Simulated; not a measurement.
# GaN (P6_3mc): Sb_N, q = +1, part 2 of 2

Aim: the structure, spin and electronic states of Sb_N in GaN (P6_3mc) with charge +1. The model is a cell of 72 host atoms with 1 N taken out and 1 Sb put in.

Plane-wave PAW DFT, r2SCAN; relaxation and single points of a defect supercell at fixed charge in a uniform background.

So far: Starting point; Relaxing the atoms, r2SCAN.

## (3) Single point

Level of this step: plane-wave PAW DFT, r2SCAN; single point of a charged defect supercell on the structure relaxed with r2SCAN; PAW set soft_1.

The relaxed structure is kept and the sampling changed to a 2×2×2 shifted mesh. This run also reports how far each state near the gap is spread, and the spin density at the nuclei.

The sampling is now a 2×2×2 shifted mesh.

The input, qp1_M1.point/input.yaml:

```yaml
crystal:
  checkpoint: "../qp1_M1.relax.run"
  host: checkpoint
total_charge: 1
basis:
  ecutwfc: 500
  xc_grid: 2
hamiltonian:
  xc: r2scan
  pseudopotentials: { kind: paw, paw: { folder: soft_1 } }
kpoints:
  mp_grid: { grid: [2, 2, 2], shift: [0.5, 0.5, 0.5] }
magnetization:
  spin_polarized: true
  initial_magnetization: 1
  spin_locking: { lock_magnetization: hard }
scf:
  occupations: { method: fermi_dirac, width: 0.01 }
  max_iter: 60
output:
  forces: true
  eigenvalues: true
  charged_corrections:
    epsilon: [5.83, 5.83, 6.02]
    static_epsilon: [10.1, 10.1, 11.19]
    defect_position: [0.555556, 0.444444, 0.437947]
  eigenstates: { localisation: true }
  populations: true
  efg: {}
checkpoint:
  read: "../qp1_M1.relax.run"
  write: "../qp1_M1.point.run"
  compress: false
  write_wavefunctions: false
  write_every: 100000
```

Command:

```bash
$ dft run input.yaml --threads 4 --pin off --max-ram 15073MiB --backend cpu --events-out ev --progress --plain --runs-dir out
```

Numbers of over 12 decimals in the logs are rounded to 6 here.

Log:

```text
[...]
crystal.checkpoint: the structure is that of <dir>, a `relax` run, at its step 7: its result, under r2scan at a charge of 1 e; 72 atoms read, 0 with a starting moment; crystal.structure_sha256 for this input is
Sb: output.efg is read without spin–orbit coupling, which moves field gradients at and beside such atoms by some per cent and up to a factor of two; PAW files take it under magnetization.noncollinear and magnetization.spin_orbit
[...]
Crystal: 72 atoms, lattice volume = 818.845 Å³
Basis set: ecut = 500 eV, 20899 PW (Γ), exchange–correlation on 144×144×160 points (8 copies of the dense FFT grid, shifted against one another)
Bands: 401, of which v1, the nominal top of the filled ones, is band 329 counted from 1 (328 counted from 0)
Symmetry: 1 space group operations
[...]
k-points: 4 of 8 (time reversal used)
[...]
Stability of the state it starts from, as read at its close in the collinear treatment: not read, because the mixer in use, unlike msr1, does not test its closes by its own steps (another_mixer); its run was given moments
Starting moments: Σ|m| = 1 μB on 72 of 72 sites; this step starts from the density that it was given
[...]
SCF iter  37: F=—  HF=-156468.162530 eV  |F-HF|=—  |Δ(HF+E_count)|=   2.40e-4  Δρ=1.83e-4 (↑1.63e-4 ↓1.83e-4)  dr2=2.94e-3  dr2_τ=1.77e-6  dr2_m=3.49e-5  M=1.000 μB ∫|m|=1.141 μB  ethr=6.19e-8  ⟨swp⟩=6.4  Hψ=18697  notcnv=0
[...]
iteration 37: the SCF's residuals had fallen too slowly under its mixing. It goes on by minimising its free energy, and can end on another state than longer mixing would; [...]
SCF iter  38: F=—  HF=-156468.161677 eV  |F-HF|=—  |Δ(HF+E_count)|=   8.53e-4  Δρ=5.88e-5 (↑5.88e-5 ↓5.42e-5)  dr2=1.72e-4  dr2_τ=1.40e-6  dr2_m=3.37e-6  M=1.000 μB ∫|m|=1.141 μB  ethr=6.19e-8  ⟨swp⟩=8.1  Hψ=21645  notcnv=0
[...]
SCF iter  47: F=-156468.162472 eV  HF=-156468.162472 eV  |F-HF|=1.34e-9  |Δ(HF+E_count)|=    0.00e0  Δρ=2.55e-7 (↑2.55e-7 ↓2.54e-7)  dr2=1.39e-9  dr2_τ=2.54e-11  dr2_m=1.10e-10  M=1.000 μB ∫|m|=1.138 μB  ethr=1.00e-12  ⟨swp⟩=1.4  Hψ=11134  notcnv=0
SCF 1 converged in 47 iterations: F = -156468.162472 eV  dr2 = 1.39e-9
[...]
at 5 of the mixer's solves, the last at iteration 34, it left a direction of its history that read negative out of its fit and stepped the other way along it
SCF converged after 47 iterations
Stability not told: the lowest value that the SCF's own minimisation read on its close, 1.0e-1 (residual 2.5e-3), is positive but too near zero to vouch for directions that it does not look along, and a probe of this close did not settle it: no lower mode is [...]
Magnetization: 1.0000 μB (329.0000 up, 328.0000 down)
Absolute magnetization: 1.1406 μB (∫|ρ↑−ρ↓|, with the PAW one-centre terms)
[...]
Per-site moments (μB) at R_I (Å): [(-0.000172842, 0.800250), (-0.000448962, 0.800082), (0.053408, 0.780792), [... 69 left out ...]
Free energy (F): -156468.162472 eV
[...]
Internal energy: -156468.161214 eV  (E = F + TS)
E sigma→0 (E₀):  -156468.161843 eV
Entropy (-TS):   -0.001259 eV (-0.017 meV/atom)
Fermi energy:    10.733361 (↑ 11.755288, ↓ 10.733361) eV
[...]
--- Forces (eV/Å), atoms counted from 1 ---
  atom   1  Ga    -0.00805763     0.00391506    -0.16189543
  atom   2  Ga    -0.16337959     0.11338359     0.03472779
  [... 8 atoms left out ...]
  atom  11  N     -0.12905691    -0.08307017    -0.00472536
  [... 14 atoms left out ...]
  atom  26  Ga     0.53927845     0.08249823     0.00037752
  atom  27  N      0.02314094    -0.24709476     0.03517295
  [... 5 atoms left out ...]
  atom  33  Ga    -0.08970299    -0.00335651     0.02212910
  atom  34  Ga     0.45747141     0.00301334    -0.27537392
  atom  35  Sb    -0.38688618     0.01316238     0.03250569
  [... 1 atom left out ...]
  atom  37  Ga    -0.12267327     0.00363819    -0.00814218
  [... 5 atoms left out ...]
  atom  43  N     -0.17368784     0.26858832     0.03844833
  [... 14 atoms left out ...]
  atom  58  Ga     0.34791211    -0.12662050     0.25871039
  atom  59  N     -0.10062360     0.09747010     0.01350195
  [... 13 atoms left out ...]
  max |Σ_I F_I| component: 6.42e-3 eV/Å
--- PAW observables at the nuclei: V_zz in 10²¹ V/m², potentials from the cell's mean, atoms counted from 1 ---
  [... 20 lines on atoms farther from the defect left out ...]
  atom  11  N  V_zz =    +1.362355   η = 0.1852   by run symmetry: allowed
            electrostatic potential = -518.149657 V   contact ρ = 1412.747992 e/Å³   contact ρ_s (e/Å³): all electrons +0.258249, valence +0.359042
  [... 28 lines on atoms farther from the defect left out ...]
  atom  26  Ga V_zz =    +4.494406   η = 0.5244   by run symmetry: allowed
[...]
atom  27  N  V_zz =    +1.640194   η = 0.9524   by run symmetry: allowed
[...]
atom  33  Ga V_zz =    +5.894531   η = 0.0830   by run symmetry: allowed
[...]
atom  34  Ga V_zz =    +9.694813   η = 0.2361   by run symmetry: allowed
[...]
atom  35  Sb V_zz =   +32.835125   η = 0.4885   by run symmetry: allowed
[...]
atom  37  Ga V_zz =    +1.365003   η = 0.7744   by run symmetry: allowed
[...]
atom  43  N  V_zz =    +1.745141   η = 0.7812   by run symmetry: allowed
[...]
atom  58  Ga V_zz =    +6.724967   η = 0.4333   by run symmetry: allowed
[...]
atom  59  N  V_zz =    +1.202322   η = 0.1354   by run symmetry: allowed
[...]
F Makov-Payne    = n/a  (the rows are of the electrons' constant alone; dft place-levels tells what screens the charge)
[...]
--- Band table (eV; the first three rows and the last of 8) ---
[...]
[... further k-points left out ...]
--- Löwdin populations: 72 sites ---
  site symbol       q [e]    m [muB]
     0     Ga     12.1286    -0.0022
     1     Ga     12.1257    -0.0056
  [... 8 atoms left out ...]
    10      N      5.7906     0.0918
  [... 14 atoms left out ...]
    25     Ga     12.3733     0.0055
    26      N      5.8001     0.0459
  [... 5 atoms left out ...]
    32     Ga     12.3442    -0.0116
    33     Ga     12.3391     0.0401
    34     Sb     14.6927     0.4177
  [... 1 atom left out ...]
    36     Ga     12.1303    -0.0031
  [... 5 atoms left out ...]
    42      N      5.7974     0.0548
  [... 14 atoms left out ...]
    57     Ga     12.3581     0.0364
    58      N      5.7913     0.0911
  [... 13 atoms left out ...]
  spilling = 0.001744 (of n_electrons = 657.000000)
```

Elapsed: 1.9 h, on 4 threads of Arm Neoverse V1, shared host; peak memory 13 GiB.

Under r2SCAN at a 2×2×2 shifted mesh the largest force component on this structure is 0.54 eV/Å, so it isn't at rest in these settings.

From eigenstates.tsv, first k-point; energies on the run's zero. The participation number counts the atoms that a state is spread over, of 72; bands count from 0.

| spin | band | energy (eV) | occupation | participation | largest share on | share |
| --- | --- | --- | --- | --- | --- | --- |
| down | 322 | 9.169 | 1.00 | 40.0 | N39 | 0.05 |
| down | 323 | 9.229 | 1.00 | 36.3 | N44 | 0.05 |
| down | 324 | 9.390 | 1.00 | 42.5 | N51 | 0.04 |
| down | 325 | 9.460 | 1.00 | 39.4 | N55 | 0.05 |
| down | 326 | 10.155 | 1.00 | 9.1 | Sb35 | 0.29 |
| down | 327 | 10.321 | 1.00 | 9.4 | Sb35 | 0.27 |
| down | 328 | 10.788 | 0.00 | 7.4 | Sb35 | 0.31 |
| down | 329 | 13.658 | 0.00 | 62.3 | Ga34 | 0.03 |
| down | 330 | 14.246 | 0.00 | 41.6 | Ga26 | 0.07 |
| down | 331 | 14.382 | 0.00 | 42.9 | Ga34 | 0.08 |
| down | 332 | 14.634 | 0.00 | 57.1 | Ga58 | 0.05 |
| up | 323 | 9.214 | 1.00 | 36.2 | N44 | 0.05 |
| up | 324 | 9.370 | 1.00 | 42.7 | N51 | 0.04 |
| up | 325 | 9.443 | 1.00 | 38.6 | N55 | 0.05 |
| up | 326 | 9.847 | 1.00 | 10.6 | Sb35 | 0.26 |
| up | 327 | 10.220 | 1.00 | 9.6 | Sb35 | 0.27 |
| up | 328 | 10.343 | 1.00 | 8.3 | Sb35 | 0.29 |
| up | 329 | 13.634 | 0.00 | 61.5 | Ga34 | 0.03 |
| up | 330 | 14.218 | 0.00 | 41.2 | Ga26 | 0.07 |
| up | 331 | 14.357 | 0.00 | 42.4 | Ga34 | 0.08 |
| up | 332 | 14.606 | 0.00 | 56.3 | Ga58 | 0.05 |
| up | 333 | 14.694 | 0.00 | 61.8 | N28 | 0.03 |

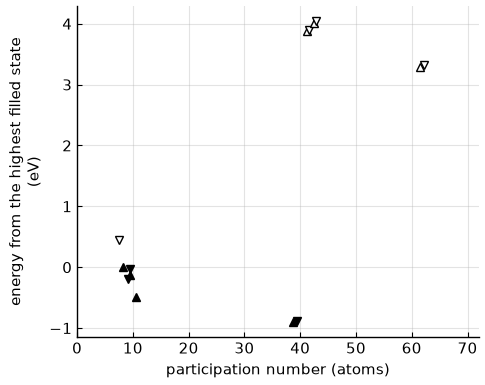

States next to the filling edge at the first k-point: energy against spread. Filled marks are occupied, open marks empty; triangles up and down are the spins.

Under r2SCAN at the first k-point of a 2×2×2 shifted mesh, the highest filled state is spin up, spread over 8 of 72 atoms, and the lowest empty one, 0.45 eV above it, is spin down, spread over 7 of 72 atoms.

Valence electrons by atom (Löwdin), nearest atoms first, with the excess over far atoms of the same element, which can also hold differences between inequivalent host sites (the log counts sites from 0):

| atom | distance from the centre (Å) | electrons | excess |
| --- | --- | --- | --- |
| Sb35 | 0.12 | 14.693 | - |
| Ga58 | 2.33 | 12.358 | 0.218 |
| Ga26 | 2.34 | 12.373 | 0.233 |
| Ga34 | 2.40 | 12.339 | 0.199 |
| Ga33 | 2.51 | 12.344 | 0.204 |
| Ga37 | 3.20 | 12.130 | -0.010 |
| N59 | 3.21 | 5.791 | -0.024 |
| N27 | 3.21 | 5.800 | -0.015 |

The largest moments in the atoms' spheres: Sb35 0.14, N11 0.07, N59 0.07, N67 0.06, N3 0.05, N43 0.04 μB.

Isotropic hyperfine couplings from the contact spin densities (Fermi contact term with core polarisation, no dipolar part), the largest:

| atom | isotope | distance from the centre (Å) | contact spin density (e/Å³) | A (MHz) |
| --- | --- | --- | --- | --- |
| Ga26 | 69Ga | 2.34 | -0.380 | -60.6 |
| Ga34 | 69Ga | 2.40 | -0.365 | -58.2 |
| Ga18 | 69Ga | 4.90 | -0.338 | -53.8 |
| Ga58 | 69Ga | 2.33 | -0.291 | -46.4 |
| Ga33 | 69Ga | 2.51 | -0.255 | -40.7 |
| Ga2 | 69Ga | 3.75 | -0.116 | -18.5 |
| Ga66 | 69Ga | 3.74 | -0.109 | -17.3 |
| Ga50 | 69Ga | 3.72 | -0.108 | -17.3 |
| Ga10 | 69Ga | 4.89 | 0.0983 | 15.7 |
| N59 | 14N | 3.21 | 0.268 | 12.8 |

From the caveats of place-levels on the r2SCAN run of this state at a 2×2×2 shifted mesh, each cut to its opening words:

- charge +1 (1 μB): it parts from the run at its places by a charge that spreads by about 1.5 Å along one vector (1.4 Å or more is wide), by its potential at epsilon [5.83, 5.83, [...]
- charge +1 (1 μB): the host's ions (past the first shell or, of a walk that freed a part, those that it held) aren't shown at rest: they stand up to 0.162 Å off their sites, 3.89 [...]
- charge +1 (1 μB): its displacements don't fall off away from the defect: farther atoms stand 0.034 Å off the host's places
- charge +1 (1 μB): flagged: stability check not made

## (4) What came out

```yaml
charge: +1
total_moment: 1.00 μB, locked in the input
energy_gained_in_the_first_finished_relaxation_of_this_state_as_set_up: 12.74 eV, from the randomly displaced start
largest_displacement_from_the_ideal_sites: 0.55 Å
neighbours_of_sb35: Ga 2.38, Ga 2.38, Ga 2.39, Ga 2.43, N 3.22, N 3.22, N 3.22, N 3.22, N 3.23, N 3.25, N 3.25, N 3.27, N 3.27 Å
correction_by_place_levels_image_charge_and_alignment_r2scan: 0.54 eV
move_of_sb35_off_its_site: 0.11 Å
highest_filled_state_at_the_first_k_point: spin up, spread over 8 of 72 atoms
lowest_empty_state_at_the_first_k_point: 0.45 eV above it, spin down, spread over 7 of 72 atoms
largest_moment_in_an_atom_s_sphere: 0.14 μB on Sb35
```

**Reading.** At charge +1 the cell relaxes by 12.74 eV from its start (a figure that depends in part on that start) in its first finished relaxation; after the last one (r2SCAN) atoms stand up to 0.55 Å from the ideal sites; at the first k-point the highest filled state is spread over 8 of 72 atoms and the lowest empty one lies 0.45 eV above it. place-levels (r2SCAN) holds charge +1 at 1 μB, and puts (+1/0) at 0.66 eV above the valence top, with a gap of 2.35 eV. The energy fell by 12.738 eV from the randomly displaced start; against the sites as typed, Ga33 ends farthest off, by 0.55 Å, once the mean shift is taken out. Against a neutral run at the same places, place-levels reads the difference in charge as wide (1.55 Å where it is widest against the cell, wide from 1.43 Å); the carrier so read can be that of either run. Keep in mind: r2SCAN makes the gap too small and tends to spread out bound carriers; spin–orbit coupling, which can matter with heavy atoms, is left out; force components of up to 0.54 eV/Å remain in a run at the final settings.

[Logs are printed without paths, hosts, clocks, repeated set-up lines and the standing remarks that a program may print on its own settings, such as how far it seeks lower states.]

[Hosts, paths, dates, database ids (printed as entryN), source tags and the programs' standing remarks are cut or masked in the printed files.]

[A defect's name tells the site on which it was built; relaxed atoms can leave that site.]

[For some hosts the program warned that the k-mesh of the response run may be too coarse for force constants and the static dielectric constant; such warnings are not shown here.]
